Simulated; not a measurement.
**KF (Fm-3m): F_i (8-fold void), q = −1**

How does the lattice of KF (Fm-3m) respond to F_i (8-fold void) at charge −1, and which states lie at the filling edge? The model is a cell of 54 host atoms with 1 F put in.

Method: plane-wave PAW DFT, PBEsol and HSE06; relaxation and single points of a defect supercell at fixed charge in a uniform background.

## Step 1: Set-up

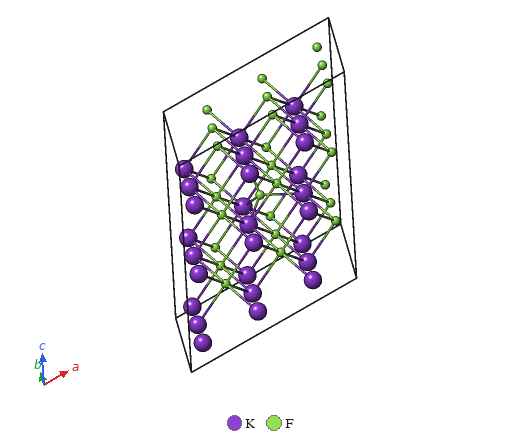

The cell as given, slightly off an axis (potassium purple, fluorine green). Bonds to atoms that aren't drawn are left out.

The cell holds 55 atoms: 27 K and 28 F. Its edges and angles: a = 11.262 Å, b = 11.262 Å, c = 11.262 Å, α = 60.0°, β = 60.0°, γ = 60.0°. It derives from KF (space group Fm-3m). Nearest the centre at fractional (0.750, 0.750, 0.083): F55 at 0.00 Å, F54 at 2.30 Å, K49 at 2.30 Å, F32 at 2.30 Å, F44 at 2.30 Å, K13 at 2.30 Å, K37 at 2.30 Å, K51 at 2.30 Å. The cell carries charge −1.

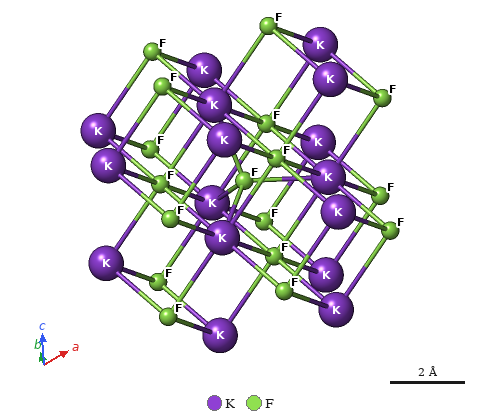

The atoms within 5 Å of the centre.

As a file:

```xyz
55
Lattice="0.0000 7.9632 7.9632 7.9632 0.0000 7.9632 7.9632 7.9632 0.0000" Properties=species:S:1:pos:R:3 pbc="T T T"
K     0.0000    0.0000    0.0000
F     2.6544    2.6544    2.6544
K     2.6544    2.6544    0.0000
F     5.3088    5.3088    2.6544
K     5.3088    5.3088    0.0000
F     7.9632    7.9632    2.6544
K     2.6544    0.0000    2.6544
F     5.3088    2.6544    5.3088
K     5.3088    2.6544    2.6544
F     7.9632    5.3088    5.3088
K     7.9632    5.3088    2.6544
F    10.6177    7.9632    5.3088
K     5.3088    0.0000    5.3088
F     7.9632    2.6544    7.9632
K     7.9632    2.6544    5.3088
F    10.6177    5.3088    7.9632
K    10.6177    5.3088    5.3088
F    13.2721    7.9632    7.9632
K     0.0000    2.6544    2.6544
F     2.6544    5.3088    5.3088
K     2.6544    5.3088    2.6544
F     5.3088    7.9632    5.3088
K     5.3088    7.9632    2.6544
F     7.9632   10.6177    5.3088
K     2.6544    2.6544    5.3088
F     5.3088    5.3088    7.9632
K     5.3088    5.3088    5.3088
F     7.9632    7.9632    7.9632
K     7.9632    7.9632    5.3088
F    10.6177   10.6177    7.9632
K     5.3088    2.6544    7.9632
F     7.9632    5.3088   10.6177
K     7.9632    5.3088    7.9632
F    10.6177    7.9632   10.6177
K    10.6177    7.9632    7.9632
F    13.2721   10.6177   10.6177
K     0.0000    5.3088    5.3088
F     2.6544    7.9632    7.9632
K     2.6544    7.9632    5.3088
F     5.3088   10.6177    7.9632
K     5.3088   10.6177    5.3088
F     7.9632   13.2721    7.9632
K     2.6544    5.3088    7.9632
F     5.3088    7.9632   10.6177
K     5.3088    7.9632    7.9632
F     7.9632   10.6177   10.6177
K     7.9632   10.6177    7.9632
F    10.6177   13.2721   10.6177
K     5.3088    5.3088   10.6177
F     7.9632    7.9632   13.2721
K     7.9632    7.9632   10.6177
F    10.6177   10.6177   13.2721
K    10.6177   10.6177   10.6177
F    13.2721   13.2721   13.2721
F     6.6360    6.6360   11.9449
```

Known beforehand: the electronic dielectric constant, 2.02, and the static one, 6.21, from a response run on this crystal (DFPT, PBEsol) at that run's own cell.

The cell's shortest repeat is 11.3 Å.

## Step 2: Geometry, PBEsol

Random displacements of about 0.05 Å break the site symmetry at the start, so that the relaxation can reach a distorted minimum if there is one. Forces are taken at one point at (¼, ¼, ¼). The cell holds 1 electron more than the neutral one, with a uniform background that keeps it neutral on the whole.

qm1.relax/input.yaml reads:

```yaml
crystal:
  lattice:
    - [0.0, 2.6544134, 2.6544134]
    - [2.6544134, 0.0, 2.6544134]
    - [2.6544134, 2.6544134, 0.0]
  atoms:
    - { symbol: K, position: [0.0, 0.0, 0.0] }
    - { symbol: F, position: [0.5, 0.5, 0.5] }
  supercell: [3, 3, 3]
  defects: [{ interstitial: { symbol: F, position: [0.75, 0.75, 0.083333] } }]
total_charge: -1
basis:
  ecutwfc: 420
  xc_grid: 2
hamiltonian:
  xc: pbesol
  pseudopotentials: { kind: paw, paw: { folder: soft_1 }, xc_functional: pbe }
kpoints:
  mp_grid: { grid: [1, 1, 1], shift: [0.25, 0.25, 0.25] }
scf:
  occupations: { method: fixed }
  max_iter: 80
output:
  forces: true
  charged_corrections:
    epsilon: 2.02
    static_epsilon: 6.21
    defect_position: [0.75, 0.75, 0.083333]
relax:
  f_tol: 0.02
  max_steps: 60
  random_displacement: { amplitude: 0.05, seed: 998 }
checkpoint:
  write: "../qm1.relax.run"
  compress: false
  write_wavefunctions: true
  write_every: 100000
```

On the command line:

```bash
> dft run input.yaml --threads 8 --pin off --max-ram 18841MiB --backend cpu --events-out ev --progress --plain --runs-dir out
```

Numbers of over 12 decimals in the logs are rounded to 6 here.

The program printed:

```text
[... repeated set-up lines and file paths are left out, and long positions are rounded to six places ...]
Engine: dft, aarch64-unknown-linux-gnu
Pseudopotentials: kind: paw
Pseudopotential: K, paw, valence charge 9, recommended cutoff 420 eV (normal), soft_1/K.paw
Pseudopotential: F, paw, valence charge 7, recommended cutoff 420 eV (normal), soft_1/F.paw
Functional definition: PBEsol
  exchange = pbesol_x
  correlation = pbesol_c
Crystal: 55 atoms, lattice volume = 1009.949 Å³
Basis set: ecut = 420 eV, 19795 PW (Γ), exchange–correlation on 160×160×160 points (8 copies of the dense FFT grid, shifted against one another)
Bands: 275, of which v1, the nominal top of the filled ones, is band 220 counted from 1 (219 counted from 0)
Symmetry: 1 space group operations
k-points: 1
Non-local potential: K, projectors of the file, l = 0: 3, l = 1: 2, l = 2: 2
Non-local potential: F, projectors of the file, l = 0: 2, l = 1: 2, l = 2: 1
PAW form: soft (Blöchl's): semilocal exchange-correlation on the pseudo side does not see the compensation charge
PAW frozen core: K, regenerated for the run's functional, and the local potential with it (the file was generated under x = pbe(κ = 0.804, μ = 0.219515), c = pbe(β = 0.066725))
PAW frozen core: F, regenerated for the run's functional, and the local potential with it (the file was generated under x = pbe(κ = 0.804, μ = 0.219515), c = pbe(β = 0.066725))
PAW one-centre angular grid: K, 110 points (default); XC on 64 Gauss nodes
PAW one-centre angular grid: F, 110 points (default); XC on 64 Gauss nodes
Initial density: superposition of atomic densities (chi_scale 0.1, normalization cell, long waves kept (reshape's long-wave potential 0.38 eV rms))
Initial wavefunctions: pseudopotential atomic-orbital guess
Functional: x = pbesol(κ = 0.804, μ = 0.123457), c = pbesol(β = 0.046)
SCF iter   1: F=—  HF=-63504.013430 eV  |F-HF|=—  |Δ(HF+E_count)|=         —  Δρ=2.26e-1  dr2=4.77e2  ethr=3.10e-3  ⟨swp⟩=7.0  Hψ=805  notcnv=0  defer=52
preconditioner: auto → Resta (q_TF=auto, 2.375 Å⁻¹)  ε∞=3.4  [insulator: Δε(μ)=0.014 eV  Ē_g=14.902 eV  n_scr=258 (ndim 8)  ℏωp=23.0 eV  f_vac=0.000  ε∞_Penn≈3.4]
SCF iter   2: F=—  HF=-63430.762686 eV  |F-HF|=—  |Δ(HF+E_count)|=    7.33e1  Δρ=1.19e-1  dr2=8.05e1  ethr=3.10e-3  ⟨swp⟩=4.0  Hψ=609  notcnv=0  defer=53
SCF iter   3: F=—  HF=-63410.332188 eV  |F-HF|=—  |Δ(HF+E_count)|=    2.04e1  Δρ=3.24e-2  dr2=9.56e0  ethr=3.10e-3  ⟨swp⟩=3.0  Hψ=495  notcnv=0  defer=50
SCF iter   4: F=—  HF=-63409.104344 eV  |F-HF|=—  |Δ(HF+E_count)|=    1.23e0  Δρ=1.84e-2  dr2=2.28e0  ethr=2.17e-3  ⟨swp⟩=3.0  Hψ=474  notcnv=0  defer=53
SCF iter   5: F=—  HF=-63408.777157 eV  |F-HF|=—  |Δ(HF+E_count)|=   3.27e-1  Δρ=7.06e-3  dr2=3.67e-1  ethr=5.18e-4  ⟨swp⟩=3.0  Hψ=469  notcnv=0  defer=53
SCF iter   6: F=—  HF=-63408.784791 eV  |F-HF|=—  |Δ(HF+E_count)|=   7.63e-3  Δρ=1.46e-3  dr2=1.71e-2  ethr=8.34e-5  ⟨swp⟩=2.0  Hψ=462  notcnv=0  defer=53
SCF iter   7: F=—  HF=-63408.815135 eV  |F-HF|=—  |Δ(HF+E_count)|=   3.03e-2  Δρ=4.31e-4  dr2=1.60e-3  ethr=3.89e-6  ⟨swp⟩=3.0  Hψ=399  notcnv=0  defer=53
SCF iter   8: F=—  HF=-63408.819437 eV  |F-HF|=—  |Δ(HF+E_count)|=   4.30e-3  Δρ=3.31e-4  dr2=6.89e-4  ethr=3.64e-7  ⟨swp⟩=2.0  Hψ=470  notcnv=0  defer=53
SCF iter   9: F=—  HF=-63408.819608 eV  |F-HF|=—  |Δ(HF+E_count)|=   1.71e-4  Δρ=5.22e-5  dr2=2.58e-5  ethr=1.57e-7  ⟨swp⟩=2.0  Hψ=397  notcnv=0  defer=53
SCF iter  10: F=-63408.819667 eV  HF=-63408.819664 eV  |F-HF|=2.53e-6  |Δ(HF+E_count)|=   5.60e-5  Δρ=1.52e-5  dr2=2.07e-6  ethr=2.27e-9  ⟨swp⟩=3.0  Hψ=712  notcnv=0
SCF 1 converged in 10 iterations: F = -63408.819667 eV  dr2 = 2.07e-6
  greatest PAW one-centre occupation: 0.987 electrons in one spin orbital (limit 2), on the K atom at site 12 (counted from 0), in its partial waves of l = 0
relax step   1: F+E_penalty+E_count = -63408.81966694 eV  Δ(F+E_penalty+E_count) = +0.000e0 eV  max|allowed force component| = 1.309e0 eV/Å  Δτ_max = 0.0000 Å  (10 SCF iters, dr2 threshold 1.00e-5 eV, accepted)
[... the SCF cycles and remarks between the steps are left out from here to the last step ...]
relax step   2: F+E_penalty+E_count = -63410.05554397 eV  Δ(F+E_penalty+E_count) = -1.236e0 eV  max|allowed force component| = 5.385e-1 eV/Å  Δτ_max = 0.1976 Å  (6 SCF iters, dr2 threshold 1.00e-4 eV, accepted)
relax step   3: F+E_penalty+E_count = -63410.47051924 eV  Δ(F+E_penalty+E_count) = -4.150e-1 eV  max|allowed force component| = 1.588e-1 eV/Å  Δτ_max = 0.1947 Å  (7 SCF iters, dr2 threshold 1.81e-5 eV, accepted)
relax step   4: F+E_penalty+E_count = -63410.50877264 eV  Δ(F+E_penalty+E_count) = -3.825e-2 eV  max|allowed force component| = 5.750e-3 eV/Å  Δτ_max = 0.0611 Å  (6 SCF iters, dr2 threshold 2.19e-6 eV, accepted)
iter 1 solved again at ethr=4.87e-10 eV; its pass at ethr=3.10e-3 eV (dr2=2.14e-6 eV) is discarded
SCF iter   1: F=—  HF=-63410.508788 eV  |F-HF|=—  |Δ(HF+E_count)|=         —  Δρ=1.68e-5  dr2=2.14e-6  ethr=4.87e-10  ⟨swp⟩=1.0  Hψ=671  notcnv=0  defer=50
SCF iter   2: F=—  HF=-63410.508773 eV  |F-HF|=—  |Δ(HF+E_count)|=   1.46e-5  Δρ=5.81e-6  dr2=4.60e-7  ethr=4.87e-10  ⟨swp⟩=2.0  Hψ=422  notcnv=0  defer=50
SCF iter   3: F=—  HF=-63410.508773 eV  |F-HF|=—  |Δ(HF+E_count)|=   1.94e-7  Δρ=3.20e-6  dr2=1.94e-7  ethr=2.27e-11  ⟨swp⟩=4.0  Hψ=701  notcnv=0
SCF iter   4: F=-63410.508774 eV  HF=-63410.508774 eV  |F-HF|=1.39e-9  |Δ(HF+E_count)|=   2.32e-7  Δρ=7.05e-7  dr2=2.70e-9  ethr=2.27e-11  ⟨swp⟩=3.0  Hψ=719  notcnv=0
SCF 5 converged in 4 iterations: F = -63410.508774 eV  dr2 = 2.70e-9
relax step   5: F+E_penalty+E_count = -63410.50877367 eV  Δ(F+E_penalty+E_count) = -1.034e-6 eV  max|allowed force component| = 5.843e-3 eV/Å  Δτ_max = 0.0000 Å  (4 SCF iters, accepted)
NSCF: frozen V_eff on 1 k-points
the search or the solves at the SCF's close seem to have found levels that the self-consistency loop had missed (the run counts 1). By its estimate they hold under 1e-12 electrons; where the run keeps them, the occupations were computed again with them
SCF converged after 4 iterations
Free energy (F): -63410.508774 eV
Harris-Foulkes:  -63410.508774 eV  (|F-HF|=1.39e-9)
Internal energy: -63410.508774 eV  (E = F + TS)
E sigma→0 (E₀):  -63410.508774 eV
Fermi energy:    2.800054 eV
--- Per-component energies (eV) ---
  E_band       = -3321.564105
  E_kinetic    = 12452.107085
  E_local      = -30412.804803  (includes V_loc(G=0)·N_el)
  E_nonlocal   = 2814.271999
  E_hartree    = 10943.471889
  E_xc         = -5777.186466
  E_vxc        = -7229.070443  (∫ρ·V_xc dr)
  E_paw        = -26116.311380  (= ΣΔE_a)
  E_vpaw       = -2833.030325  (= ΣTr[D̂ρ^β])
  E_aug_tail   = 0.019401  (compensation charges beyond the density's cutoff)
  E_ewald      = -27318.177796
  E_core_change = 4.101297  (= ΣΔE_core)
  E_smearing   = -0.000000  (= −TS)
  E_closure    = -0.000000  (closes the sum)
  E_deformation_potential = -13.143890  (in the stress; not in F)
  Σ components = -63410.508774   (vs F -63410.508774, Δ=0.00e0)
--- Forces (eV/Å), atoms counted from 1 ---
  atom   1  K     -0.00033731     0.00057032     0.00201264
  atom   2  F      0.00109003     0.00023079     0.00005659
  [... 10 atoms left out ...]
  atom  13  K      0.00311413    -0.00448415    -0.00352148
  [... 18 atoms left out ...]
  atom  32  F     -0.00507013     0.00007241     0.00230851
  [... 4 atoms left out ...]
  atom  37  K     -0.00584284     0.00478733    -0.00326590
  [... 6 atoms left out ...]
  atom  44  F      0.00492025    -0.00231220     0.00309028
  [... 3 atoms left out ...]
  atom  48  F     -0.00018448     0.00136866    -0.00054006
  atom  49  K      0.00470792     0.00388721     0.00445474
  atom  50  F     -0.00563689    -0.00242100    -0.00310644
  atom  51  K     -0.00334844    -0.00215034     0.00385327
  [... 2 atoms left out ...]
  atom  54  F      0.00439547     0.00430902    -0.00409096
  atom  55  F      0.00295417    -0.00177317    -0.00215302
  max |Σ_I F_I| component: 6.69e-6 eV/Å
--- Charged-cell corrections in eV (Makov–Payne, q = -1.000 e, ε = 6.210) ---
  F (periodic)     = -63410.508774  (uncorrected; the corrections below are reported, never added to it)
  E_corr1          = +0.333762  (monopole, q²α_M/2εL)
  F Makov-Payne    = -63410.175012  (F + E_corr1; no measured alignment; for a localised charge, not one spread in a band: unchecked)
  no potential alignment in this run, which stands beside a crystal: run the host's input off dft write-host-input, and read the two finished runs by dft place-levels (neither reads a slab, a wire or a sheet, whose cell leaves a vacuum)
--- Band table (eV) ---
  k-point 0: bands = ["-24.4637", "-24.4273", "-24.4231", "-24.4227", [... 267 left out ...] "12.1040", "12.1643", "12.3646", "12.3648"]
--- Relaxed structure (5 steps of the walk, 5 accepted, 0 SCFs on fresh bases) ---
  F+E_penalty+E_count = -63410.50877367 eV   max|allowed force component| = 5.843e-3 eV/Å
  atoms:
    - { symbol: K, position: [0.002248, 0.002653, -0.002466] }
    - { symbol: F, position: [0.167783, 0.167964, 0.164794] }
    [... 10 atoms left out ...]
    - { symbol: K, position: [0.004167, 0.665948, -0.002489] }
    [... 18 atoms left out ...]
    - { symbol: F, position: [0.455232, 0.849089, 0.181010] }
    [... 4 atoms left out ...]
    - { symbol: K, position: [0.665622, 0.004031, -0.001858] }
    [... 6 atoms left out ...]
    - { symbol: F, position: [0.848755, 0.455124, 0.180556] }
    [... 3 atoms left out ...]
    - { symbol: F, position: [0.834689, 0.498098, 0.829572] }
    - { symbol: K, position: [0.666228, 0.665930, -0.002418] }
    - { symbol: F, position: [0.848207, 0.849387, 0.181066] }
    - { symbol: K, position: [0.665714, 0.666544, 0.335237] }
    [... 2 atoms left out ...]
    - { symbol: F, position: [0.849019, 0.849001, 0.786402] }
    - { symbol: F, position: [0.750889, 0.750571, 0.081708] }
```

Elapsed: 31 s, on 8 threads of Arm Neoverse V2, shared host; peak memory 1.8 GiB; 3.7 min of CPU time.

Step by step:

| step | energy less that of the first step (eV) | largest force component (eV/Å) |
| --- | --- | --- |
| 1 | 0.0000 | 1.3089 |
| 2 | -1.2359 | 0.5385 |
| 3 | -1.6509 | 0.1588 |
| 4 | -1.6891 | 0.0057 |
| 5 | -1.6891 | 0.0058 |

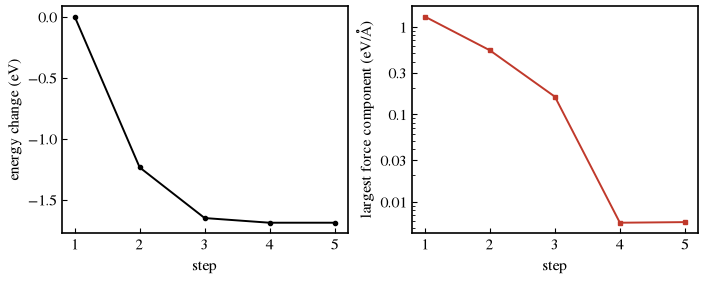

Energy and largest force along the relaxation.

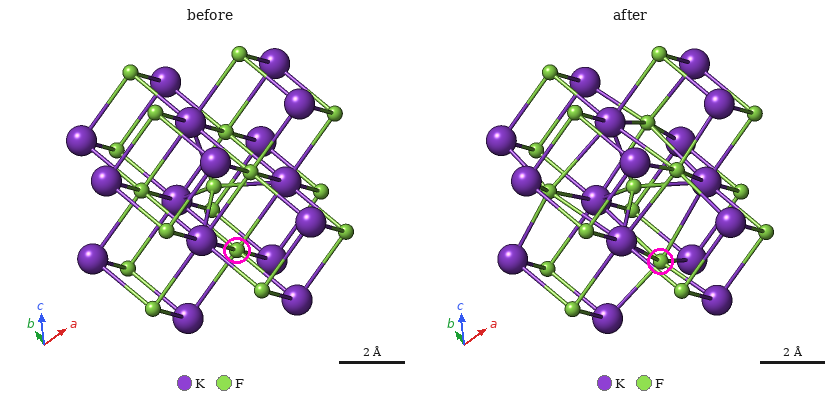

Before and after: the atoms that start within 5 Å of the centre. F54, which moves most, is ringed if it is among them.

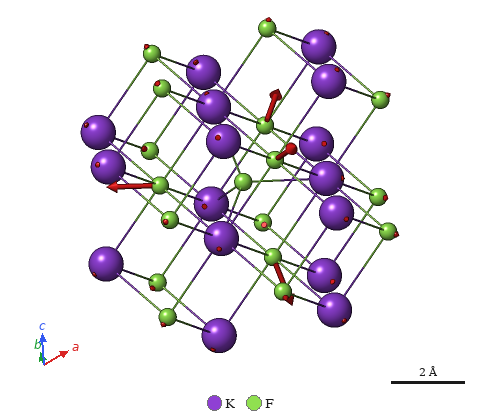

Displacements in the relaxation from the typed sites near the centre, exaggerated, the mean shift taken out; the longest in the cell stands for 0.42 Å.

The atoms that moved most (Å, from the sites as typed, ahead of the random displacement, the mean shift of all atoms taken out):

| atom | dx | dy | dz | length |
| --- | --- | --- | --- | --- |
| F54 | -0.245 | -0.243 | 0.242 | 0.422 |
| F50 | 0.246 | 0.239 | 0.239 | 0.419 |
| F44 | -0.243 | 0.240 | -0.242 | 0.418 |
| F32 | 0.244 | -0.236 | -0.238 | 0.415 |
| F20 | 0.042 | -0.013 | 0.013 | 0.045 |
| F34 | 0.041 | 0.012 | -0.013 | 0.045 |
| F12 | -0.041 | 0.012 | 0.013 | 0.045 |
| F48 | -0.041 | -0.013 | -0.012 | 0.045 |

The largest force component ends at 0.0058 eV/Å, within the tolerance of 0.02 eV/Å. The energy fell by 1.69 eV, counted from the randomly displaced start.

Neighbours of F55 at the end:

| atom | distance (Å) |
| --- | --- |
| K13 | 2.329 |
| K49 | 2.330 |
| K37 | 2.331 |
| K51 | 2.331 |
| F54 | 2.715 |
| F44 | 2.717 |
| F50 | 2.717 |
| F32 | 2.719 |

(Continued in part 2 of 2.)

[Logs are printed without paths, hosts, clocks, repeated set-up lines and the standing remarks that a program may print on its own settings, such as how far it seeks lower states.]

[Hosts, paths, dates, database ids (printed as entryN), source tags and the programs' standing remarks are cut or masked in the printed files.]

[A defect's name tells the site on which it was built; relaxed atoms can leave that site.]

[For some hosts the program warned that the k-mesh of the response run may be too coarse for force constants and the static dielectric constant; such warnings are not shown here.]
